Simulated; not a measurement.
**Single-point calculation, with input and output: HgTe**

System: HgTe (2 atoms in the cell).
Method: DFT PBE, scalar-relativistic, plane waves, PAW, no spin polarisation.

The structure derives from an entry of the Crystallography Open Database. Figures and captions count atoms from 1; the log counts them from 0 in places.

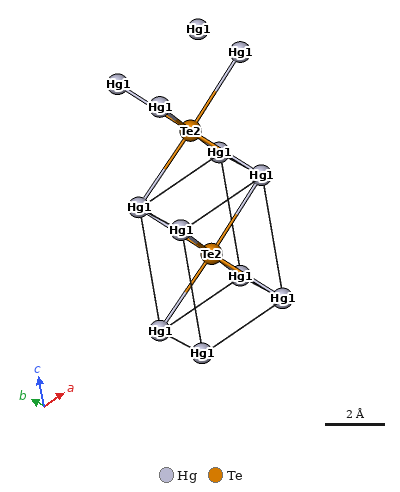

Figure 1. The structure (ball-and-stick view of the cell of the calculation, repeated 1 × 1 × 2, seen slightly off an axis; atoms are numbered from 1 in the order of the input).

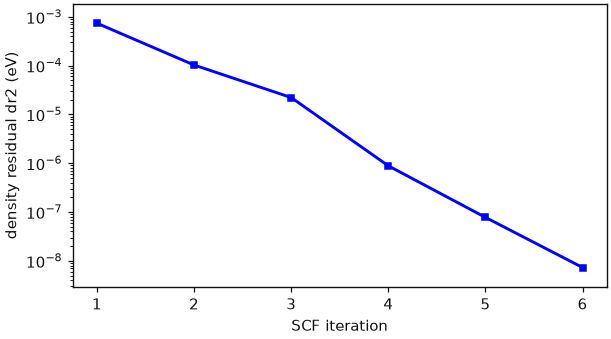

Figure 2. Convergence of the self-consistent field: density residual dr2 against the SCF iteration. The residual falls at every step.

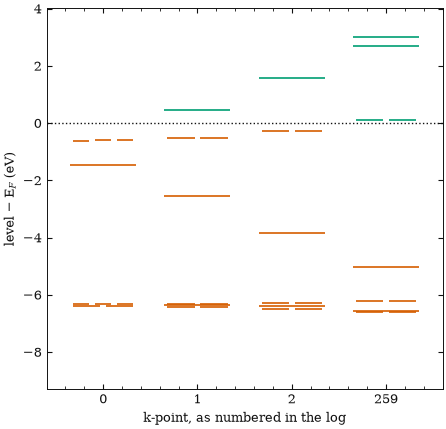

Figure 3. Kohn–Sham levels near the Fermi level (dotted) at the few k-points that the log prints; levels within 0.02 eV of each other stand side by side. The system is metallic on the full mesh.

The input that produced these results follows, with the program's output.

### Input file
```yaml
crystal:
  lattice:
    - [0.0, 3.18, 3.18]
    - [3.18, 0.0, 3.18]
    - [3.18, 3.18, 0.0]
  atoms:
    - { symbol: Hg, position: [-0.007802973, 0.0048729323, 0.0103615592] }
    - { symbol: Te, position: [0.5, 0.5, 0.5] }
basis:
  ecutwfc: 420
  fft_grid_basis: typed
kpoints:
  mp_grid: { grid: [8, 8, 8] }
hamiltonian:
  xc: pbe
  pseudopotentials: { kind: paw }
scf:
  occupations: { method: gaussian, width: 0.05 }
output:
  forces: true
  stress: true
  eigenvalues: true
  bader: true
  write_density: true
  volumetric_format: npy
```

Command:
```bash
dft run input.yaml --threads 1 --pin off --max-ram 2560MiB --backend cpu --events-out ev --progress --plain --runs-dir out
```

### Output
```
Engine: dft, aarch64-unknown-linux-gnu
Pseudopotentials: kind: paw
Pseudopotential: Hg, paw, valence charge 20, recommended cutoff 420 eV (normal), Hg.paw
Pseudopotential: Te, paw, valence charge 16, recommended cutoff 420 eV (normal), Te.paw
Functional definition: PBE
  parameter kappa = 0.804
  parameter beta = 0.06672455060314922
  exchange = pbe_x(kappa = kappa, mu = beta*pi^2/3)
  correlation = pbe_c(beta = beta)
Crystal: 2 atoms, lattice volume = 64.315 Å³
Basis set: ecut = 420 eV, 1243 PW (Γ), exchange–correlation on 64×64×64 points (8 copies of the dense FFT grid, shifted against one another)
Bands: 22, of which v1, the nominal top of the filled ones, is band 18 counted from 1 (17 counted from 0)
Symmetry: 1 space group operations
Space group: P1 (ITA 1), of the structure as read, at distance tolerance 4.0e-5 Å
k-points: 260 of 512 (time reversal used)
Non-local potential: Hg, projectors of the file, l = 0: 3, l = 1: 2, l = 2: 2, l = 3: 1
Non-local potential: Te, projectors of the file, l = 0: 2, l = 1: 2, l = 2: 2, l = 3: 2
PAW form: soft (Blöchl's): semilocal exchange-correlation on the pseudo side does not see the compensation charge
PAW one-centre angular grid: Hg, 590 points (default); XC on 64 Gauss nodes
PAW one-centre angular grid: Te, 590 points (default); XC on 64 Gauss nodes
Initial density: superposition of atomic densities (neutral atoms: chi_scale 0, normalization atom), corrected by the library's trained network
Initial wavefunctions: pseudopotential atomic-orbital guess
Functional: x = pbe(κ = 0.804, μ = 0.2195149727645171), c = pbe(β = 0.06672455060314922)
SCF iter   1: F=—  HF=-20793.358836 eV  |F-HF|=—  |Δ(HF+E_count)|=         —  Δρ=8.72e-4  dr2=7.40e-4  ethr=1.77e-3  ⟨swp⟩=6.0  Hψ=26962  notcnv=0
preconditioner: auto → LDOS  [metal: Δε(μ)=0.035 eV  Ē_g=9.885 eV  σ=0.050 eV  W_gap=0.36  n_scr=14 (ndim 8)  ℏωp=19.6 eV  f_vac=0.049  D(μ)=2.55/eV (n_scr^D=14)  β→1.0]
SCF iter   2: F=—  HF=-20793.359157 eV  |F-HF|=—  |Δ(HF+E_count)|=   3.21e-4  Δρ=2.84e-4  dr2=1.03e-4  ethr=2.06e-6  ⟨swp⟩=3.7  Hψ=14376  notcnv=0
SCF iter   3: F=—  HF=-20793.359151 eV  |F-HF|=—  |Δ(HF+E_count)|=   6.69e-6  Δρ=1.90e-4  dr2=2.22e-5  ethr=2.86e-7  ⟨swp⟩=2.0  Hψ=9371  notcnv=0
SCF iter   4: F=—  HF=-20793.359141 eV  |F-HF|=—  |Δ(HF+E_count)|=   9.59e-6  Δρ=3.75e-5  dr2=8.85e-7  ethr=6.17e-8  ⟨swp⟩=2.2  Hψ=9919  notcnv=0
iter 5 did not close the SCF: its close was put off for the readings that it lacked (scf_convergence_deferred on its scf_iter line)
SCF iter   5: F=-20793.359141 eV  HF=-20793.359141 eV  |F-HF|=2.53e-8  |Δ(HF+E_count)|=   1.96e-7  Δρ=1.01e-5  dr2=7.77e-8  ethr=2.46e-9  ⟨swp⟩=2.0  Hψ=9405  notcnv=0
SCF iter   6: F=-20793.359141 eV  HF=-20793.359141 eV  |F-HF|=4.82e-9  |Δ(HF+E_count)|=   1.17e-8  Δρ=3.05e-6  dr2=7.30e-9  ethr=2.16e-10  ⟨swp⟩=3.2  Hψ=22931  notcnv=0
SCF 1 converged in 6 iterations: F = -20793.359141 eV  dr2 = 7.30e-9
  greatest PAW one-centre occupation: 1.000 electrons in one spin orbital (limit 2), on the Hg atom at site 0 (counted from 0), in its partial waves of l = 0
SCF converged after 6 iterations
Free energy (F): -20793.359141 eV
Harris-Foulkes:  -20793.359141 eV  (|F-HF|=4.82e-9)
Internal energy: -20793.355854 eV  (E = F + TS)
E sigma→0 (E₀):  -20793.357497 eV
Entropy (-TS):   -0.003288 eV (-1.644 meV/atom)
Fermi energy:    9.094942 eV
--- Per-component energies (eV) ---
  E_band       = -741.580817
  E_kinetic    = 781.021966
  E_local      = -4286.769817  (includes V_loc(G=0)·N_el)
  E_nonlocal   = -237.379586
  E_hartree    = 2093.431447
  E_xc         = -342.914784
  E_vxc        = -363.978094  (∫ρ·V_xc dr)
  E_paw        = -14606.773222  (= ΣΔE_a)
  E_vpaw       = -821.339048  (= ΣTr[D̂ρ^β])
  E_aug_tail   = 0.000739  (compensation charges beyond the density's cutoff)
  E_ewald      = -4193.972596
  E_smearing   = -0.003288  (= −TS)
  E_closure    = 0.000000  (closes the sum)
  Σ components = -20793.359141   (vs F -20793.359141, Δ=0.00e0)
--- Forces (eV/Å), atoms counted from 1 ---
  atom   1  Hg    -0.01751026    -0.00275642     0.00315871
  atom   2  Te     0.01752581     0.00275945    -0.00316200
  max |Σ_I F_I| component: 1.56e-5 eV/Å
--- Stress (GPa, compression-positive) ---
       -3.500511      -0.000146       0.000168
       -0.000146      -3.577165       0.000022
        0.000168       0.000022      -3.576473
  P = ⅓ Tr σ = -3.5514 GPa (-35.514 kbar)
--- Band table (eV; the first three rows and the last of 260) ---
  k-point 0: bands = ["-105.3249", "-53.7769", "-53.7764", "-53.7764", "-27.3801", "-27.3801", "-27.3798", "-27.3792", "-27.3788", "-2.2198", "2.7167", "2.7202", "2.7662", "2.7662", "2.7677", "7.6398", "8.4873", "8.4878", "8.4898", "16.4008", "16.4070", "16.4719"]
  k-point 1: bands = ["-105.3249", "-53.7769", "-53.7765", "-53.7764", "-27.3801", "-27.3801", "-27.3798", "-27.3792", "-27.3787", "-2.1158", "2.6824", "2.6857", "2.7564", "2.7807", "2.7815", "6.5322", "8.5759", "8.5769", "9.5496", "15.0430", "15.5617", "15.5749"]
  k-point 2: bands = ["-105.3249", "-53.7769", "-53.7765", "-53.7765", "-27.3800", "-27.3799", "-27.3796", "-27.3790", "-27.3786", "-1.8367", "2.5965", "2.5996", "2.7131", "2.8219", "2.8224", "5.2531", "8.8053", "8.8068", "10.6685", "13.6309", "14.3765", "14.3834"]
  k-point 259: bands = ["-105.3249", "-53.7770", "-53.7765", "-53.7765", "-27.3799", "-27.3797", "-27.3795", "-27.3788", "-27.3784", "-1.3368", "2.4818", "2.4833", "2.5227", "2.8830", "2.8833", "4.0513", "9.1885", "9.1917", "11.7841", "12.1016", "13.1477", "13.1527"]
--- Bader charges: 2 sites ---
  site symbol  charge [e]  shift [e]
     0     Hg      0.1456     0.0000
     1     Te     -0.1456     0.0000
  estimated error of the sums over rays = 4.0e-4 e
```

### Summary

| quantity | value |
| --- | --- |
| outcome | converged |
| space group (tolerance 0.01 Å) | Cm (8) |
| electrons treated | 36 |
| free energy | −20793.3591 eV |
| Fermi energy | 9.095 eV |
| gap on the k-point mesh | none (metallic) |
| pressure | −3.55 GPa |
| largest force (length of the vector) | 0.018 eV/Å |
| hardware | 1 thread of Arm Neoverse N1, 98 GiB of memory available, shared host |
| wall time | 65 s |
| peak memory | 0.58 GiB |

### Remarks

Spin–orbit coupling is left out, which matters for Hg.
